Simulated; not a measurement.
# AlO+ (triplet): wave-function methods side by side at distance Al1–O2 = 1.920 Å, cc-pVDZ

Aim: climb from Hartree-Fock through coupled cluster and multireference methods for AlO+ (triplet) at one geometry and basis, and see what each rung misses.

Program: an electronic-structure code, Gaussian basis. Level of theory: cc-pVDZ, core rule «outside noble gas», up to 6 orbitals frozen. These are calculated values, not measurements.

The runs, in order: UHF; CCSD(T) on ROHF; CCSD(T) on UHF; BCCD(T) on ROHF; CISD as a restricted active space (open shells left free, so some higher excitations enter); CCSDT(Q) on ROHF; CCSDT(Q) on UHF; CCSDTQ on ROHF; CCSDTQ on UHF; CASSCF and MRCISD+Q, 4 electrons in 4 orbitals; CASSCF and NEVPT2, 4 electrons in 4 orbitals; Full CI.

12 further runs of the same task are left out: 12 for a known fault of the program. Runs told in other sessions of the task aren't counted.

### 1 The system

The geometry derives from a PBE0/def2-TZVP stationary point (not a proven minimum). One bond is set to the value named and the two fragments are kept rigid.

2 atoms, charge 1, spin multiplicity 3.

Atoms are counted from 1 here; the program's logs count them from 0.

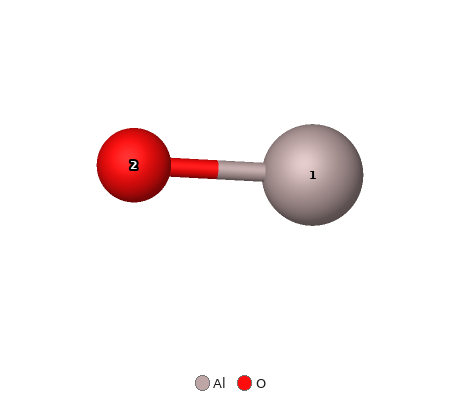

The structure; aluminium light grey, oxygen red; atoms are numbered from 1 in the order of the file.

In the tables R marks a restricted open-shell determinant and U an unrestricted one; 'pair' is the active space of 4 electrons in 4 orbitals; energies count from the table's Hartree-Fock row.

### 2 UHF

The input, in.yaml:

```yaml
crystal:
  periodic: [false, false, false]
  atoms:
    - {symbol: Al, position_ang: [0.000000, 0.000000, 0.000000]}
    - {symbol: O, position_ang: [0.000000, 0.000000, 1.920000]}
basis:
  gaussian: {orbitals: cc-pVDZ}
total_charge: 1
magnetization: {spin_polarized: true, initial_magnetization: 2}
hamiltonian: {xc: hf}
output: {orbitals: {seedname: orbitals}}
```

The run is started by

```console
dft run in.yaml --threads 1 --pin off --events-out ev --progress --plain --max-ram 4096MiB --backend cpu
```

What it wrote:

```text
Functional definition: HF
  name "HF"
  cite "Fock, Z. Phys. 61, 126 (1930) doi:10.1007/BF01340294"
  parent pbe
  exchange = exact_x
  correlation = 0
309 factors; integrals over basis functions are off by at most 7.5e-4 eV
mean field evaluation 1: about -8604.0295 eV, gradient 3.7e1 eV
mean field evaluation 2: about -8604.0909 eV, gradient 3.7e1 eV
mean field evaluation 4: about -8610.7380 eV, gradient 3.0e0 eV
mean field evaluation 8: about -8610.9993 eV, gradient 4.6e-1 eV
mean field evaluation 16: about -8611.0201 eV, gradient 2.4e-5 eV
mean field evaluation 32: about -8610.9215 eV, gradient 6.0e-1 eV
mean field evaluation 64: about -8609.9289 eV, gradient 8.5e0 eV
mean field evaluation 96: about -8605.2204 eV, gradient 1.5e1 eV
mean field evaluation 128: about -8607.3104 eV, gradient 5.3e0 eV
mean field evaluation 160: about -8606.6916 eV, gradient 6.6e0 eV
mean field -8611.02007253 eV, -316.4491509064 hartree, gradient 2.4e-5 eV, S^2 2.084535; 4 other end points of the search recorded, 0 dependent functions left out
reference -8611.02007253 eV, -316.4491509064 hartree; 11, 9 occupied and 21, 23 virtual orbitals, 309 factors
Total energy: -8611.02007253 eV, -316.4491509064 hartree
```

Wall time 0.39 s (1 thread of AMD EPYC 7R13, shared host).

From the report: ⟨S²⟩ of the determinant 2.085 (pure triplet: 2.00).

### 3 CCSD(T) on ROHF

The input, in.yaml:

```yaml
crystal:
  periodic: [false, false, false]
  atoms:
    - {symbol: Al, position_ang: [0.000000, 0.000000, 0.000000]}
    - {symbol: O, position_ang: [0.000000, 0.000000, 1.920000]}
basis:
  gaussian: {orbitals: cc-pVDZ}
total_charge: 1
magnetization: {spin_polarized: false, initial_magnetization: 2}
correlation: {method: ccsd_t, electrons: outside_noble_gas}
output: {forces: true}
```

Same command.

What it wrote, shortened:

```text
Functional definition: HF
  name "HF"
  cite "Fock, Z. Phys. 61, 126 (1930) doi:10.1007/BF01340294"
  parent pbe
[...]
309 factors; integrals over basis functions are off by at most 7.5e-4 eV
[...]
mean field -8610.65177881 eV, -316.4356163619 hartree, gradient 2.9e-6 eV, S^2 2.000000; 7 other end points of the search recorded, 0 dependent functions left out
[...]
determinant -8610.65177881 eV, -316.4356163619 hartree, with singles and doubles -8615.91509419 eV, -316.6290396346 hartree
determinant -8610.18455588 eV, -316.4184462360 hartree, with singles and doubles -8614.78794800 eV, -316.5876177760 hartree
determinant -8608.58516843 eV, -316.3596698312 hartree, with singles and doubles -8613.62895782 eV, -316.5450256724 hartree
6 core orbitals not correlated: weight in the atoms' cores, before any rotation towards them, 1.000 or more for the frozen orbitals, at most 0.000 for the correlated occupied ones
reference -8610.65177881 eV, -316.4356163619 hartree; 5, 3 occupied and 21, 23 virtual orbitals, 309 factors
second order -4.67684238 eV of doubles, -0.12042454 eV of singles
cycle   1  -5.26775625 eV  change   -4.4e-3 eV  update   3.5e-3
[...]
cycle  12  -5.27320426 eV  change    2.2e-7 eV  update   5.9e-7
perturbative correction -0.17316443 eV, -0.0063636753 hartree
[...]
Total energy: -8616.09814750 eV, -316.6357667194 hartree
Atom 0 at     0.000000     0.000000     0.000000 Å, force    -0.000000     0.000000     1.146156 eV/Å
Atom 1 at     0.000000     0.000000     1.920000 Å, force     0.000000     0.000000    -1.146156 eV/Å
Dipole moment:     0.000000    -0.000000    -0.950531 e Å
```

It took 1.8 s on 1 thread of AMD EPYC 7R13, shared host.

From the report: correlation -5.4464 eV; T1 0.054; largest double amplitude 0.07.

### 4 CCSD(T) on UHF

Edit in.yaml of step 3 so:

```diff
@@ -8,3 +8,3 @@
 total_charge: 1
-magnetization: {spin_polarized: false, initial_magnetization: 2}
+magnetization: {spin_polarized: true, initial_magnetization: 2}
 correlation: {method: ccsd_t, electrons: outside_noble_gas}
```

Same command.

What it wrote, shortened:

```text
Functional definition: HF
  name "HF"
  cite "Fock, Z. Phys. 61, 126 (1930) doi:10.1007/BF01340294"
  parent pbe
[...]
309 factors; integrals over basis functions are off by at most 7.5e-4 eV
[...]
mean field -8611.02007253 eV, -316.4491509064 hartree, gradient 3.7e-6 eV, S^2 2.084535; 12 other end points of the search recorded, 0 dependent functions left out
determinant -8611.02007253 eV, -316.4491509064 hartree, with singles and doubles -8615.96015350 eV, -316.6306955335 hartree
determinant -8610.34257599 eV, -316.4242533679 hartree, with singles and doubles -8614.79077611 eV, -316.5877217071 hartree
determinant -8608.68104704 eV, -316.3631933051 hartree, with singles and doubles -8613.63148550 eV, -316.5451185631 hartree
6 core orbitals not correlated: weight in the atoms' cores, before any rotation towards them, 1.000 or more for the frozen orbitals, at most 0.000 for the correlated occupied ones
reference -8611.02007253 eV, -316.4491509064 hartree; 5, 3 occupied and 21, 23 virtual orbitals, 309 factors
second order -4.30298085 eV of doubles, -0.00000000 eV of singles
cycle   1  -4.94111173 eV  change   -1.0e-3 eV  update   2.5e-3
[...]
cycle  12  -4.94411338 eV  change   -1.7e-7 eV  update   3.0e-7
perturbative correction -0.12565741 eV, -0.0046178246 hartree
[...]
Total energy: -8616.08984332 eV, -316.6354615466 hartree
Atom 0 at     0.000000     0.000000     0.000000 Å, force     0.000000     0.000000     1.200173 eV/Å
Atom 1 at     0.000000     0.000000     1.920000 Å, force     0.000000     0.000000    -1.200173 eV/Å
Dipole moment:     0.000000    -0.000000    -0.960957 e Å
```

Run time: 2.1 s. Hardware: 1 thread of AMD EPYC 7R13, shared host.

From the report: ⟨S²⟩ of the determinant 2.085 (pure triplet: 2.00); correlation -5.0698 eV; T1 0.036; largest double amplitude 0.07.

### 5 BCCD(T) on ROHF

The input, in.yaml:

```yaml
crystal:
  periodic: [false, false, false]
  atoms:
    - {symbol: Al, position_ang: [0.000000, 0.000000, 0.000000]}
    - {symbol: O, position_ang: [0.000000, 0.000000, 1.920000]}
basis:
  gaussian: {orbitals: cc-pVDZ}
total_charge: 1
magnetization: {spin_polarized: false, initial_magnetization: 2}
correlation: {method: bccd_t, electrons: outside_noble_gas}
```

The command is unchanged.

What it wrote, shortened:

```text
Functional definition: HF
  name "HF"
  cite "Fock, Z. Phys. 61, 126 (1930) doi:10.1007/BF01340294"
  parent pbe
[...]
309 factors; integrals over basis functions are off by at most 7.5e-4 eV
[...]
mean field -8610.65177881 eV, -316.4356163619 hartree, gradient 2.9e-6 eV, S^2 2.000000; 7 other end points of the search recorded, 0 dependent functions left out
[...]
determinant -8610.65177881 eV, -316.4356163619 hartree, with singles and doubles -8615.91509419 eV, -316.6290396346 hartree
determinant -8610.18455588 eV, -316.4184462360 hartree, with singles and doubles -8614.78794800 eV, -316.5876177760 hartree
determinant -8608.58516843 eV, -316.3596698312 hartree, with singles and doubles -8613.62895782 eV, -316.5450256724 hartree
6 core orbitals not correlated: weight in the atoms' cores, before any rotation towards them, 1.000 or more for the frozen orbitals, at most 0.000 for the correlated occupied ones
reference -8610.65177881 eV, -316.4356163619 hartree; 5, 3 occupied and 21, 23 virtual orbitals, 309 factors
second order -4.67684238 eV of doubles, -0.12042454 eV of singles
cycle   1  -5.25216412 eV  change    1.1e-2 eV  update   3.2e-2
[...]
cycle  12  -5.26708015 eV  change   -1.7e-6 eV  update   8.6e-6
perturbative correction -0.16926366 eV, -0.0062203246 hartree
Total energy: -8616.08812262 eV, -316.6353983121 hartree
```

It took 1.8 s on 1 thread of AMD EPYC 7R13, shared host.

From the report: correlation -5.4363 eV; largest double amplitude 0.07.

### 6 CISD as a restricted active space (open shells left free, so some higher excitations enter)

Edit in.yaml of step 5 so:

```diff
@@ -9,2 +9,2 @@
 magnetization: {spin_polarized: false, initial_magnetization: 2}
-correlation: {method: bccd_t, electrons: outside_noble_gas}
+correlation: {active_space: {ras: {orbitals: [3, 2, 21], electrons: 8, max_holes: 2, max_particles: 2}, fixed_orbitals: true}}
```

The command is unchanged.

What it wrote:

```text
Functional definition: HF
  name "HF"
  cite "Fock, Z. Phys. 61, 126 (1930) doi:10.1007/BF01340294"
  parent pbe
  exchange = exact_x
  correlation = 0
309 factors; integrals over basis functions are off by at most 7.5e-4 eV
mean field evaluation 1: about -8604.0003 eV, gradient 4.8e1 eV
mean field evaluation 2: about -8604.0480 eV, gradient 4.8e1 eV
mean field evaluation 4: about -8609.6889 eV, gradient 1.5e1 eV
mean field evaluation 8: about -8610.6211 eV, gradient 3.6e-1 eV
mean field evaluation 16: about -8610.6518 eV, gradient 2.9e-6 eV
mean field evaluation 32: about -8610.6518 eV, gradient 8.8e-4 eV
mean field evaluation 64: about -8607.1665 eV, gradient 2.0e1 eV
mean field evaluation 96: about -8610.3697 eV, gradient 6.3e-1 eV
mean field -8610.65177881 eV, -316.4356163619 hartree, gradient 2.9e-6 eV, S^2 2.000000; 6 other end points of the search recorded, 0 dependent functions left out
reference -8610.65177881 eV, -316.4356163619 hartree; 11, 9 occupied and 21, 23 virtual orbitals, 309 factors
state -8615.69302976 eV, -316.6208789172 hartree
Total energy: -8615.69302976 eV, -316.6208789172 hartree
```

Run time: 0.85 s. Hardware: 1 thread of AMD EPYC 7R13, shared host.

From the report: 9,568 determinants.

### 7 CCSDT(Q) on ROHF

Edit in.yaml of step 6 so:

```diff
@@ -9,2 +9,2 @@
 magnetization: {spin_polarized: false, initial_magnetization: 2}
-correlation: {active_space: {ras: {orbitals: [3, 2, 21], electrons: 8, max_holes: 2, max_particles: 2}, fixed_orbitals: true}}
+correlation: {method: ccsdt_q, electrons: outside_noble_gas}
```

Same command.

What it wrote, shortened:

```text
Functional definition: HF
  name "HF"
  cite "Fock, Z. Phys. 61, 126 (1930) doi:10.1007/BF01340294"
  parent pbe
[...]
543 factors; integrals over basis functions are off by at most 1.4e-7 eV
[...]
mean field -8610.65183180 eV, -316.4356183093 hartree, gradient 2.9e-6 eV, S^2 2.000000; 8 other end points of the search recorded, 0 dependent functions left out
[...]
determinant -8610.65183180 eV, -316.4356183093 hartree, with singles and doubles -8615.91515130 eV, -316.6290417334 hartree
determinant -8610.18460075 eV, -316.4184478847 hartree, with singles and doubles -8614.78800977 eV, -316.5876200461 hartree
determinant -8608.58524395 eV, -316.3596726064 hartree, with singles and doubles -8613.62903829 eV, -316.5450286297 hartree
6 core orbitals not correlated: weight in the atoms' cores, before any rotation towards them, 1.000 or more for the frozen orbitals, at most 0.000 for the correlated occupied ones
reference -8610.65183180 eV, -316.4356183093 hartree; 5, 3 occupied and 21, 23 virtual orbitals, 543 factors
second order -4.67685614 eV of doubles, -0.12042285 eV of singles
cycle   1  -4.93624865 eV  change   -1.3e-1 eV  update   1.1e-1
[...]
cycle  23  -5.46928030 eV  change   -7.0e-7 eV  update   9.6e-7
perturbative correction -0.01490805 eV, -0.0005478606 hartree
Total energy: -8616.13602015 eV, -316.6371585138 hartree
```

It took 6 s on 1 thread of AMD EPYC 7R13, shared host.

From the report: correlation -5.4842 eV; T1 0.057; largest double amplitude 0.09.

[end of part 1 of 2]
